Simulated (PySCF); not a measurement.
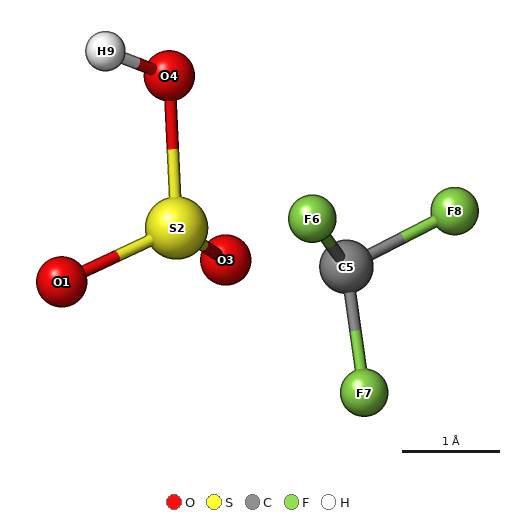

The structure as given in the input (ball-and-stick view, seen at a tilt; atoms are numbered from 1 in the order of the input). Sticks are drawn by distance; a stretched bond gets none, so the picture shows separate pieces. Bond lengths as drawn: C–F 1.32 to 1.33 Å, H–O 0.97 Å and O–S 1.41 to 1.58 Å.

## Run report: CHF₃O₃S, single-point calculation

System: CHF₃O₃S.
Method: CAM-B3LYP/6-31G*, RKS (PySCF 2.14.0).

A bond length was changed on purpose from its optimised value.

The input (job.py):
```python
from pyscf import gto, dft

system = gto.Mole()
system.atom = '''
O        1.551503      -1.054580       1.261625
S        0.387113      -1.251650       0.470255
O        0.233093      -2.310360      -0.454085
O       -0.884127      -1.250660       1.404005
C        0.003130       0.796730      -0.725230
F       -0.076560       1.801740       0.138180
F        1.014380       1.004120      -1.547510
F       -1.120920       0.723830      -1.412290
H       -0.664557      -0.822710       2.244475
'''
system.basis = '6-31g*'
system.max_memory = 1860
system.spin = 0
system.verbose = 4
system.build()

mf = dft.RKS(system, xc='cam-b3lyp')
mf.grids.level = 5
mf.conv_tol = 1e-10
mf.kernel()
if not mf.converged:
    mf = mf.newton().run(mf.mo_coeff, mf.mo_occ)

e_final = mf.e_tot
print('E(%s) = %.9f' % ('CAM-B3LYP', e_final))
```

Machine: 1 thread of Arm Neoverse V1, 24 GiB of memory available, shared host.

Launched with:
```bash
OMP_NUM_THREADS=1 python job.py
```

Log:
```
PySCF version 2.14.0

[INPUT] num. atoms = 9
[INPUT] num. electrons = 74
[INPUT] charge = 0
[INPUT] spin (= nelec alpha-beta = 2S) = 0
[INPUT] symmetry False subgroup None
[INPUT] Mole.unit = angstrom
[INPUT] Symbol           X                Y                Z      unit          X                Y                Z       unit  Magmom
[INPUT]  1 O      1.551503000000  -1.054580000000   1.261625000000 AA    2.931915751441  -1.992867376444   2.384125721904 Bohr   0.0
[INPUT]  2 S      0.387113000000  -1.251650000000   0.470255000000 AA    0.731537549259  -2.365275703812   0.888653158707 Bohr   0.0
[INPUT]  3 O      0.233093000000  -2.310360000000  -0.454085000000 AA    0.440481931553  -4.365947649150  -0.858096287273 Bohr   0.0
[INPUT]  4 O     -0.884127000000  -1.250660000000   1.404005000000 AA   -1.670757889333  -2.363404874949   2.653184927520 Bohr   0.0
[INPUT]  5 C      0.003130000000   0.796730000000  -0.725230000000 AA    0.005914842770   1.505601495225  -1.370486077318 Bohr   0.0
[INPUT]  6 F     -0.076560000000   1.801740000000   0.138180000000 AA   -0.144677432097   3.404795147674   0.261122355892 Bohr   0.0
[INPUT]  7 F      1.014380000000   1.004120000000  -1.547510000000 AA    1.916900386236   1.897511796198  -2.924370075026 Bohr   0.0
[INPUT]  8 F     -1.120920000000   0.723830000000  -1.412290000000 AA   -2.118231807547   1.367840460744  -2.668841308462 Bohr   0.0
[INPUT]  9 H     -0.664557000000  -0.822710000000   2.244475000000 AA   -1.255830724163  -1.554696579941   4.241443043433 Bohr   0.0

nuclear repulsion = 532.670547998042
number of shells = 52
number of NR pGTOs = 244
number of NR cGTOs = 118
basis = 6-31g*
ecp = {}

******** <class 'pyscf.dft.rks.RKS'> ********
method = RKS
initial guess = minao
damping factor = 0
level_shift factor = 0
DIIS = <class 'pyscf.scf.diis.CDIIS'>
diis_start_cycle = 1
diis_space = 8
diis_damp = 0
SCF conv_tol = 1e-10
SCF conv_tol_grad = None
SCF max_cycles = 50
direct_scf = True
direct_scf_tol = 1e-13
XC library pyscf.dft.libxc version 7.0.0
    S. Lehtola, C. Steigemann, M. J.T. Oliveira, and M. A.L. Marques.,  SoftwareX 7, 1–5 (2018)
XC functionals = cam-b3lyp
    T. Yanai, D. P. Tew, and N. C. Handy.,  Chem. Phys. Lett. 393, 51 (2004)
radial grids:
    Treutler-Ahlrichs [JCP 102, 346 (1995); DOI:10.1063/1.469408] (M4) radial grids

becke partition: Becke, JCP 88, 2547 (1988); DOI:10.1063/1.454033
pruning grids: <function nwchem_prune>
grids dens level: 5
symmetrized grids: False
atomic radii adjust function: <function treutler_atomic_radii_adjust>
small_rho_cutoff = 0
Set gradient conv threshold to 1e-05
Initial guess from minao.
tot grids = 370136
init E= -963.535144134937
  HOMO = -0.297119164066399  LUMO = -0.0623292951141994  gap/eV = 6.38896
cycle= 1 E= -961.295142482422  delta_E= 2.24  |g|= 1.57  |ddm|= 3.58
  HOMO = -0.26476880800369  LUMO = -0.151431133342384  gap/eV = 3.08408
cycle= 2 E= -960.506775253117  delta_E= 0.788  |g|=  2.6  |ddm|= 2.99
  HOMO = -0.33875174286897  LUMO = -0.0530466033076147  gap/eV = 7.77443
cycle= 3 E= -961.770940048104  delta_E= -1.26  |g|= 0.23  |ddm|= 2.05
  HOMO = -0.350587370983806  LUMO = -0.055223990023034  gap/eV = 8.03725
cycle= 4 E= -961.778577792922  delta_E= -0.00764  |g|= 0.138  |ddm|= 0.315
  HOMO = -0.356817242683608  LUMO = -0.0521194611208275  gap/eV = 8.29125
cycle= 5 E= -961.782099821652  delta_E= -0.00352  |g|= 0.0226  |ddm|= 0.103
  HOMO = -0.354884871813924  LUMO = -0.0485109493212912  gap/eV = 8.33686
cycle= 6 E= -961.782192325285  delta_E= -9.25e-05  |g|= 0.0102  |ddm|= 0.0294
  HOMO = -0.354845882541786  LUMO = -0.0482802253818972  gap/eV = 8.34208
cycle= 7 E= -961.782214510907  delta_E= -2.22e-05  |g|= 0.00304  |ddm|= 0.0119
  HOMO = -0.354964560492752  LUMO = -0.0484352029954263  gap/eV = 8.34109
cycle= 8 E= -961.782216368044  delta_E= -1.86e-06  |g|= 0.00132  |ddm|= 0.00325
  HOMO = -0.354974091802295  LUMO = -0.0484679846333758  gap/eV = 8.34046
cycle= 9 E= -961.78221675921  delta_E= -3.91e-07  |g|= 0.000274  |ddm|= 0.00158
  HOMO = -0.35496271224307  LUMO = -0.0484614879438312  gap/eV = 8.34032
cycle= 10 E= -961.782216785623  delta_E= -2.64e-08  |g|= 6.1e-05  |ddm|= 0.000423
  HOMO = -0.354970876422797  LUMO = -0.0484703884099811  gap/eV = 8.34030
cycle= 11 E= -961.782216787149  delta_E= -1.53e-09  |g|= 4.22e-05  |ddm|= 0.00014
  HOMO = -0.354969933470629  LUMO = -0.0484680111776101  gap/eV = 8.34034
cycle= 12 E= -961.782216787497  delta_E= -3.48e-10  |g|= 9.57e-06  |ddm|= 3.8e-05
  HOMO = -0.35496882150703  LUMO = -0.0484669216539664  gap/eV = 8.34034
cycle= 13 E= -961.782216787534  delta_E= -3.64e-11  |g|= 3.21e-06  |ddm|= 1.66e-05
  HOMO = -0.354969434962342  LUMO = -0.0484678363773323  gap/eV = 8.34033
```

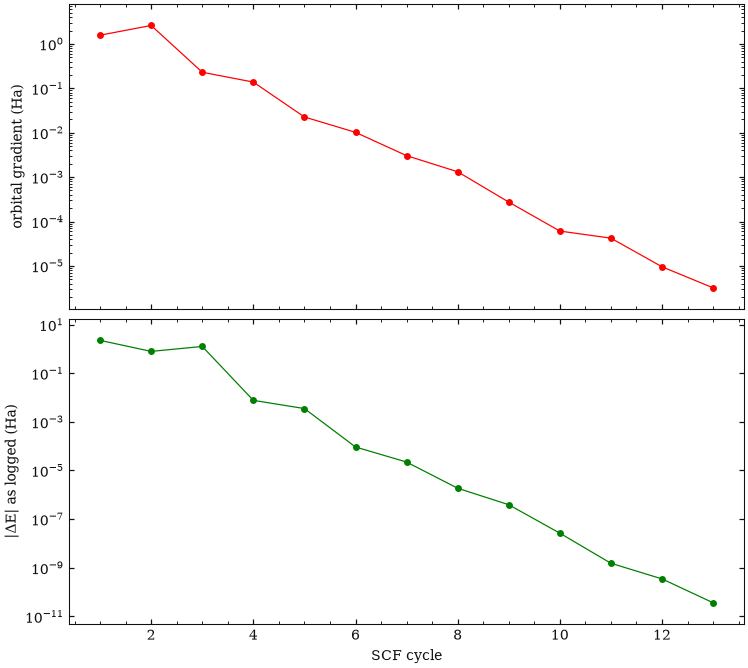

Convergence of the self-consistent field: orbital gradient and size of the energy change against the SCF cycle. The residual falls almost steadily, with no more than small rises.

```
Extra cycle  E= -961.782216787533  delta_E= 4.55e-13  |g|= 3.51e-06  |ddm|= 5.69e-06
converged SCF energy = -961.782216787533
E(CAM-B3LYP) = -961.782216788
```

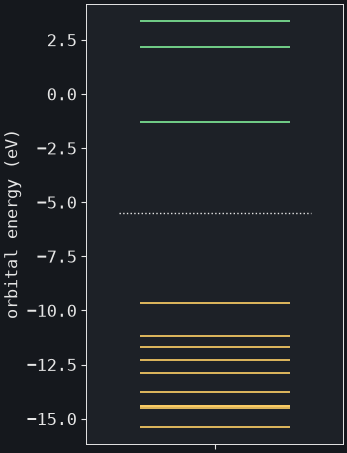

Orbital energies near the frontier; the dotted line parts filled from empty levels, and levels within 0.02 eV of each other stand side by side. Highest filled −9.66 eV, lowest empty −1.32 eV, 8.34 eV apart.

Key numbers:

```json
{"quantity": "outcome", "value": "converged"}
{"quantity": "total energy", "value": "−961.782217 hartree"}
{"quantity": "basis functions", "value": "118"}
{"quantity": "HOMO", "value": "−9.66 eV"}
{"quantity": "LUMO", "value": "−1.32 eV"}
{"quantity": "dipole moment", "value": "2.93 D"}
{"quantity": "wall time", "value": "83 s"}
{"quantity": "peak memory", "value": "0.68 GiB"}
```
